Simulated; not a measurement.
## Preparing RbAsF6 (R-3) as a host crystal

Aim: the runs on the perfect crystal RbAsF6 (R-3) that a defect calculation needs first.

Calculated with an electronic-structure code; plane-wave PAW DFT, LDA; relaxation of the host's cell and atoms, in the first sound run; inputs show where later runs differ.

## 1. The starting structure

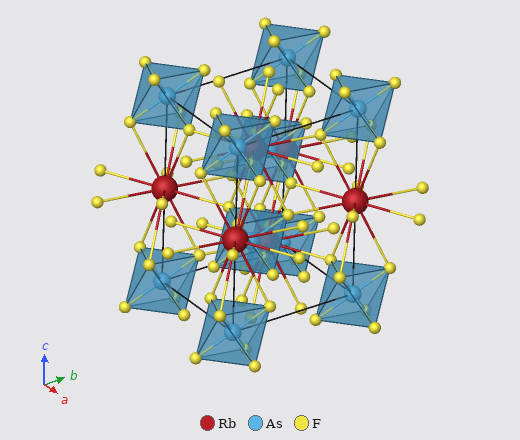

Start, viewed slightly off an axis; rubidium red, arsenic blue, fluorine yellow. This picture shows the conventional cell, with its axes. Some periodic images of atoms are drawn too.

## 2. Host cell relaxation

Lattice and positions are set free, within the symmetry that the program keeps.

cell/input.yaml reads:

```yaml
crystal:
  lattice:
    - [3.7174588, 2.1462758, 2.4758804]
    - [-3.7174588, 2.1462758, 2.4758804]
    - [0.0, -4.2925517, 2.4758804]
  atoms:
    - { symbol: Rb, position: [0.5, 0.5, 0.5] }
    - { symbol: As, position: [1.0, 0.0, 0.0] }
    - { symbol: F, position: [0.0774148, 0.71201214, 0.79961164] }
    - { symbol: F, position: [0.79961164, 0.0774148, 0.71201214] }
    - { symbol: F, position: [0.28798786, 0.20038836, 0.9225852] }
    - { symbol: F, position: [0.20038836, 0.9225852, 0.28798786] }
    - { symbol: F, position: [0.9225852, 0.28798786, 0.20038836] }
    - { symbol: F, position: [0.71201214, 0.79961164, 0.0774148] }
basis:
  ecutwfc: 420
  xc_grid: 2
hamiltonian:
  xc: lda
kpoints:
  mp_grid: { grid: [6, 6, 6] }
scf:
  occupations: { method: fixed }
  max_iter: 100
relax:
  f_tol: 0.005
  max_steps: 60
  cell: {}
output:
  forces: true
  stress: true
checkpoint:
  write: "../cell.run"
  compress: false
  write_wavefunctions: false
  write_every: 100000
```

The run is started by

```console
> dft run input.yaml --threads 4 --pin off --max-ram 6594MiB --backend cpu --events-out ev --progress --plain --runs-dir out
```

Numbers of over 12 decimals in the logs are rounded to 6 here.

The program printed:

```text
[... repeated set-up lines and file paths are left out, and long positions are rounded to six places ...]
Engine: dft, aarch64-unknown-linux-gnu
Pseudopotentials: kind: paw
Pseudopotential: Rb, paw, valence charge 9, recommended cutoff 420 eV (normal), Rb.paw
Pseudopotential: As, paw, valence charge 15, recommended cutoff 420 eV (normal), As.paw
Pseudopotential: F, paw, valence charge 7, recommended cutoff 420 eV (normal), F.paw
Functional definition: SPW92
  exchange = slater_x
  correlation = pw_c
Crystal: 8 atoms, lattice volume = 118.526 Å³
Basis set: ecut = 420 eV, 2307 PW (Γ), exchange–correlation on 72×72×72 points (8 copies of the dense FFT grid, shifted against one another)
Bands: 41, of which v1, the nominal top of the filled ones, is band 33 counted from 1 (32 counted from 0)
Symmetry: 6 space group operations
Space group: R-3 (ITA 148), of the structure as read, at distance tolerance 4.9e-5 Å
k-points: 40 of 216
Non-local potential: Rb, projectors of the file, l = 0: 3, l = 1: 2, l = 2: 2
Non-local potential: As, projectors of the file, l = 0: 2, l = 1: 2, l = 2: 3, l = 3: 1
Non-local potential: F, projectors of the file, l = 0: 2, l = 1: 2, l = 2: 1
PAW form: soft (Blöchl's): semilocal exchange-correlation on the pseudo side does not see the compensation charge
PAW frozen core: Rb, regenerated for the run's functional, and the local potential with it (the file was generated under x = pbe(κ = 0.804, μ = 0.219515), c = pbe(β = 0.066725))
PAW frozen core: As, regenerated for the run's functional, and the local potential with it (the file was generated under x = pbe(κ = 0.804, μ = 0.219515), c = pbe(β = 0.066725))
PAW frozen core: F, regenerated for the run's functional, and the local potential with it (the file was generated under x = pbe(κ = 0.804, μ = 0.219515), c = pbe(β = 0.066725))
PAW one-centre angular grid: Rb, 110 points (default); XC on 64 Gauss nodes
PAW one-centre angular grid: As, 590 points (default); XC on 64 Gauss nodes
PAW one-centre angular grid: F, 110 points (default); XC on 64 Gauss nodes
Initial density: superposition of atomic densities (neutral atoms: chi_scale 0, normalization atom), corrected by the library's trained network
Initial wavefunctions: pseudopotential atomic-orbital guess
Functional: x = slater, c = lda
SCF iter   1: F=—  HF=-12709.865304 eV  |F-HF|=—  |Δ(HF+E_count)|=         —  Δρ=1.66e-2  dr2=2.28e-1  ethr=1.77e-3  ⟨swp⟩=4.5  Hψ=6062  notcnv=0  defer=234
preconditioner: auto → Resta (q_TF=auto, 2.475 Å⁻¹)  ε∞=3.0  [insulator: Δε(μ)=5.287 eV  Ē_g=17.995 eV  n_scr=24 (ndim 8)  ℏωp=25.5 eV  f_vac=0.182  ε∞_Penn≈3.0]
SCF iter   2: F=—  HF=-12709.797305 eV  |F-HF|=—  |Δ(HF+E_count)|=   6.80e-2  Δρ=3.67e-3  dr2=5.36e-3  ethr=3.45e-4  ⟨swp⟩=2.0  Hψ=2713  notcnv=0  defer=238
SCF iter   3: F=—  HF=-12709.795860 eV  |F-HF|=—  |Δ(HF+E_count)|=   1.45e-3  Δρ=1.69e-3  dr2=1.98e-3  ethr=8.13e-6  ⟨swp⟩=2.0  Hψ=2953  notcnv=0  defer=200
automatic band count: iteration 3 solves 40 bands in place of 41: the levels show a gap, and the empty bands left out lie too high to hold charge; the band table lists the bands solved (type scf.n_extra_bands for more)
SCF iter   4: F=—  HF=-12709.795599 eV  |F-HF|=—  |Δ(HF+E_count)|=   2.61e-4  Δρ=6.41e-4  dr2=3.48e-4  ethr=3.00e-6  ⟨swp⟩=2.0  Hψ=2913  notcnv=0  defer=195
SCF iter   5: F=—  HF=-12709.795423 eV  |F-HF|=—  |Δ(HF+E_count)|=   1.76e-4  Δρ=1.42e-4  dr2=2.30e-5  ethr=5.28e-7  ⟨swp⟩=3.0  Hψ=2803  notcnv=0  defer=93
SCF iter   6: F=—  HF=-12709.795425 eV  |F-HF|=—  |Δ(HF+E_count)|=   1.60e-6  Δρ=1.50e-5  dr2=3.29e-7  ethr=3.48e-8  ⟨swp⟩=2.6  Hψ=2590  notcnv=0  defer=51
SCF iter   7: F=-12709.795425 eV  HF=-12709.795425 eV  |F-HF|=4.93e-9  |Δ(HF+E_count)|=   1.82e-7  Δρ=2.74e-6  dr2=8.50e-9  ethr=1.52e-10  ⟨swp⟩=4.5  Hψ=5887  notcnv=0
SCF 1 converged in 7 iterations: F = -12709.795425 eV  dr2 = 8.50e-9
  greatest PAW one-centre occupation: 1.000 electrons in one spin orbital (limit 2), on the As atom at site 1 (counted from 0), in its partial waves of l = 2
relax step   1: F+E_penalty+E_count = -12709.79542525 eV  Δ(F+E_penalty+E_count) = +0.000e0 eV  max|allowed force component| = 1.344e-1 eV/Å  Δτ_max = 0.0000 Å  P = -2.375 GPa  Ω = 118.526 Å³  (7 SCF iters, dr2 threshold 1.00e-7 eV, accepted)
[... the SCF cycles and remarks between the steps are left out from here to the last step ...]
relax step   2: F+E_penalty+E_count = -12709.88665329 eV  Δ(F+E_penalty+E_count) = -9.123e-2 eV  max|allowed force component| = 1.015e-1 eV/Å  Δτ_max = 0.0498 Å  P = +0.487 GPa  Ω = 108.054 Å³  energy of the carried Pulay correction = +6.029e-2 eV  (7 SCF iters, dr2 threshold 8.00e-7 eV, accepted)
relax step   3: F+E_penalty+E_count = -12709.87680648 eV  Δ(F+E_penalty+E_count) = +9.847e-3 eV  max|allowed force component| = 2.360e-2 eV/Å  Δτ_max = 0.0221 Å  P = -0.220 GPa  Ω = 111.657 Å³  energy of the carried Pulay correction = +3.893e-2 eV  (6 SCF iters, dr2 threshold 7.24e-7 eV, accepted)
relax step   4: F+E_penalty+E_count = -12709.87891837 eV  Δ(F+E_penalty+E_count) = -2.112e-3 eV  max|allowed force component| = 6.267e-3 eV/Å  Δτ_max = 0.0037 Å  P = -0.047 GPa  Ω = 111.335 Å³  energy of the carried Pulay correction = +4.081e-2 eV  (5 SCF iters, dr2 threshold 1.51e-7 eV, accepted)
relax step   5: F+E_penalty+E_count = -12709.87961702 eV  Δ(F+E_penalty+E_count) = -6.987e-4 eV  max|allowed force component| = 1.341e-3 eV/Å  Δτ_max = 0.0047 Å  P = +0.010 GPa  Ω = 111.223 Å³  energy of the carried Pulay correction = +4.146e-2 eV  (6 SCF iters, dr2 threshold 7.30e-9 eV, accepted)
relax step   6: F+E_penalty+E_count = -12709.85044191 eV  Δ(F+E_penalty+E_count) = +2.918e-2 eV  max|allowed force component| = 1.012e-3 eV/Å  Δτ_max = 0.0000 Å  P = -0.509 GPa  Ω = 111.223 Å³  stress off target by 5.11e-1 GPa  SCF on the basis re-selected at this cell (its energy is not comparable with the rows above)  (7 SCF iters)
relax step   7: F+E_penalty+E_count = -12709.86445257 eV  Δ(F+E_penalty+E_count) = -1.401e-2 eV  max|allowed force component| = 4.301e-3 eV/Å  Δτ_max = 0.0238 Å  P = -0.028 GPa  Ω = 109.297 Å³  energy of the carried Pulay correction = +1.088e-2 eV  (6 SCF iters, dr2 threshold 6.53e-7 eV, accepted)
relax step   8: F+E_penalty+E_count = -12709.85426393 eV  Δ(F+E_penalty+E_count) = +1.019e-2 eV  max|allowed force component| = 5.077e-3 eV/Å  Δτ_max = 0.0000 Å  P = -0.133 GPa  Ω = 109.297 Å³  stress off target by 1.35e-1 GPa  SCF on the basis re-selected at this cell (its energy is not comparable with the rows above)  (6 SCF iters)
relax step   9: F+E_penalty+E_count = -12709.85657038 eV  Δ(F+E_penalty+E_count) = -2.306e-3 eV  max|allowed force component| = 2.500e-4 eV/Å  Δτ_max = 0.0023 Å  P = -0.007 GPa  Ω = 108.926 Å³  energy of the carried Pulay correction = +2.171e-3 eV  (5 SCF iters, dr2 threshold 4.54e-8 eV, accepted)
iter 1 solved again at ethr=1.28e-7 eV; its pass at ethr=3.10e-3 eV (dr2=8.47e-5 eV) is discarded
SCF iter   1: F=—  HF=-12709.854466 eV  |F-HF|=—  |Δ(HF+E_count)|=         —  Δρ=4.49e-5  dr2=3.31e-7  ethr=1.28e-7  ⟨swp⟩=3.0  Hψ=10232  notcnv=0  defer=240
SCF iter   2: F=—  HF=-12709.854465 eV  |F-HF|=—  |Δ(HF+E_count)|=   9.16e-7  Δρ=1.91e-5  dr2=8.31e-8  ethr=5.02e-10  ⟨swp⟩=2.0  Hψ=2873  notcnv=0  defer=230
SCF iter   3: F=—  HF=-12709.854465 eV  |F-HF|=—  |Δ(HF+E_count)|=   5.27e-9  Δρ=7.83e-6  dr2=1.01e-8  ethr=1.26e-10  ⟨swp⟩=2.4  Hψ=2191  notcnv=0  defer=231
SCF iter   4: F=—  HF=-12709.854465 eV  |F-HF|=—  |Δ(HF+E_count)|=  5.69e-10  Δρ=4.68e-7  dr2=3.22e-10  ethr=1.53e-11  ⟨swp⟩=2.4  Hψ=2676  notcnv=0  defer=231
SCF iter   5: F=—  HF=-12709.854465 eV  |F-HF|=—  |Δ(HF+E_count)|=  7.09e-11  Δρ=2.07e-7  dr2=8.70e-11  ethr=1.00e-12  ⟨swp⟩=4.3  Hψ=5745  notcnv=0
SCF iter   6: F=-12709.854465 eV  HF=-12709.854465 eV  |F-HF|=0.00e0  |Δ(HF+E_count)|=  1.82e-11  Δρ=5.58e-8  dr2=5.48e-12  ethr=1.00e-12  ⟨swp⟩=3.8  Hψ=4480  notcnv=0
SCF 10 converged in 6 iterations: F = -12709.854465 eV  dr2 = 5.48e-12
relax step  10: F+E_penalty+E_count = -12709.85446503 eV  Δ(F+E_penalty+E_count) = +2.105e-3 eV  max|allowed force component| = 4.128e-4 eV/Å  Δτ_max = 0.0000 Å  P = -0.019 GPa  Ω = 108.926 Å³  stress off target by 2.20e-2 GPa  SCF on the basis re-selected at this cell (its energy is not comparable with the rows above)  (6 SCF iters)
basis re-selected at this cell: Δ(F+E_penalty+E_count) = +2.105e-3 eV, ΔP = -0.012 GPa vs the last step (what re-selecting the basis moved, of the pressure what is left beyond the Pulay correction that the steps carried, after the strain that the cell walked [...]
SCF converged after 6 iterations
Free energy (F): -12709.854465 eV
Harris-Foulkes:  -12709.854465 eV  (|F-HF|=0.00e0)
Internal energy: -12709.854465 eV  (E = F + TS)
E sigma→0 (E₀):  -12709.854465 eV
Fermi energy:    1.229760 eV
--- Per-component energies (eV) ---
  E_band       = -664.938522
  E_kinetic    = 1529.977275
  E_local      = -7106.249938  (includes V_loc(G=0)·N_el)
  E_nonlocal   = -24.171936
  E_hartree    = 2993.248335
  E_xc         = -673.036193
  E_vxc        = -818.523542  (∫ρ·V_xc dr)
  E_paw        = -5412.945986  (= ΣΔE_a)
  E_vpaw       = -232.479126  (= ΣTr[D̂ρ^β])
  E_aug_tail   = 0.012030  (compensation charges beyond the density's cutoff)
  E_ewald      = -4019.714052
  E_core_change = 3.026000  (= ΣΔE_core)
  E_smearing   = -0.000000  (= −TS)
  E_closure    = 0.000000  (closes the sum)
  Σ components = -12709.854465   (vs F -12709.854465, Δ=0.00e0)
--- Forces (eV/Å), atoms counted from 1 ---
  atom   1  Rb     0.00000000     0.00000000    -0.00000000
  atom   2  As     0.00000000     0.00000000     0.00000000
  atom   3  F     -0.00037451    -0.00017696    -0.00010653
  atom   4  F      0.00034051    -0.00023585    -0.00010653
  atom   5  F     -0.00003400    -0.00041281     0.00010653
  atom   6  F     -0.00034051     0.00023585     0.00010653
  atom   7  F      0.00037451     0.00017696     0.00010653
  atom   8  F      0.00003400     0.00041281    -0.00010653
  max |Σ_I F_I| component: 2.30e-18 eV/Å
--- Stress (GPa, compression-positive) ---
       -0.018107      -0.000000      -0.000000
        0.000000      -0.018107       0.000000
        0.000000       0.000000      -0.022045
  P = ⅓ Tr σ = -0.0194 GPa (-0.194 kbar)
--- Relaxed structure (7 steps of the walk, 7 accepted, 3 SCFs on fresh bases) ---
  F+E_penalty+E_count = -12709.85446503 eV   max|allowed force component| = 4.128e-4 eV/Å   (the final SCF, on the basis selected at the relaxed cell)
  cell:  # Å, volume = 108.9257 Å³
    - [3.612138, 2.085469, 2.409968]
    - [-3.612138, 2.085469, 2.409968]
    - [-1.5968144674220696e-18, -4.170938, 2.409968]
  atoms:
    - { symbol: Rb, position: [0.500000, 0.500000, 0.5] }
    - { symbol: As, position: [1.0, 0.0, 0.0] }
    - { symbol: F, position: [0.077435, 0.700871, 0.800221] }
    - { symbol: F, position: [0.800221, 0.077435, 0.700871] }
    - { symbol: F, position: [0.299129, 0.199779, 0.922565] }
    - { symbol: F, position: [0.199779, 0.922565, 0.299129] }
    - { symbol: F, position: [0.922565, 0.299129, 0.199779] }
    - { symbol: F, position: [0.700871, 0.800221, 0.077435] }
```

Wall time 19 s (4 threads of Arm Neoverse V2, shared host); peak memory 0.51 GiB; 72 s of CPU time.

Relaxation path:

```csv
step,energy less that of the first step (eV),largest force component (eV/Å),pressure (GPa),volume (Å³)
1,0.0000,0.1344,-2.38,118.53
2,-0.0912,0.1015,0.49,108.05
3,-0.0814,0.0236,-0.22,111.66
4,-0.0835,0.0063,-0.05,111.33
5,-0.0842,0.0013,0.01,111.22
6,-0.0550,0.0010,-0.51,111.22
7,-0.0690,0.0043,-0.03,109.30
8,-0.0588,0.0051,-0.13,109.30
9,-0.0611,0.0003,-0.01,108.93
10*,-0.0590,0.0004,-0.02,108.93
```

Relaxation steps marked * repeat the geometry before them on a plane-wave basis chosen anew for their cell, so energy and pressure can jump there. The log counts 3 steps on a newly chosen plane-wave basis, not all of them marked here; energy and pressure can jump at such steps.

The run keeps the 6 symmetry operations that it works with, so distortions that break them were not tested.

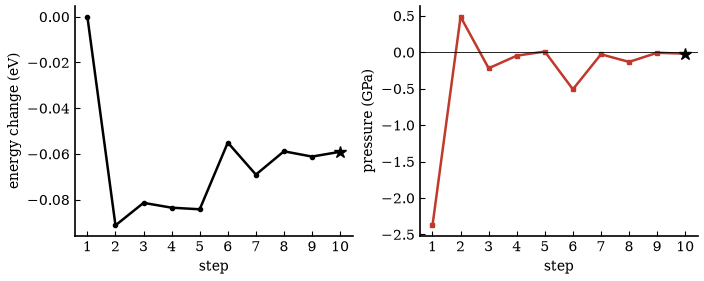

Energy and pressure along the relaxation. Stars mark steps on a basis chosen anew.

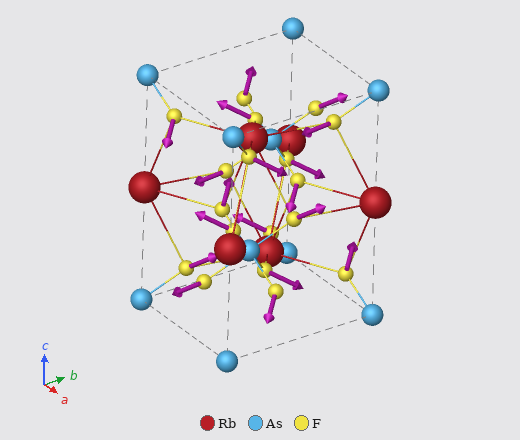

Displacements in the relaxation, exaggerated, measured against the changing cell; the longest in the cell stands for 0.05 Å. Bonds to atoms that aren't drawn are left out. Some periodic images of atoms are drawn too.

```csv
"conventional cell, symmetrised",before,after,change
a (Å),7.435,7.224,-2.8 %
b (Å),7.435,7.224,-2.8 %
c (Å),7.428,7.230,-2.7 %
volume (Å³/atom),14.82,13.62,-8.1 %
```

The atoms that moved most (Å, as changes of fractional coordinates times the final cell):

```csv
atom,dx,dy,dz,length
F5,0.042,0.022,0.025,0.054
F3,0.040,-0.026,-0.025,0.054
F8,-0.042,-0.022,-0.025,0.054
F6,-0.002,-0.048,0.025,0.054
F7,-0.040,0.026,0.025,0.054
F4,0.002,0.048,-0.025,0.054
```

This step gave:

* pressure: -0.01942 GPa

The relaxation ends with a largest force component of 4.1e-4 eV/Å and a pressure of -0.02 GPa.

[end of part 1 of 2]

[Logs are printed without paths, hosts, clocks, repeated set-up lines and the standing remarks that a program may print on its own settings, such as how far it seeks lower states.]

[Hosts, paths, dates, database ids (printed as entryN), source tags and the programs' standing remarks are cut or masked in the printed files.]

[Runs of the host that timed out are not shown.]

[For some hosts the program warned that the k-mesh of the response run may be too coarse for force constants and the static dielectric constant; such warnings are not always shown.]
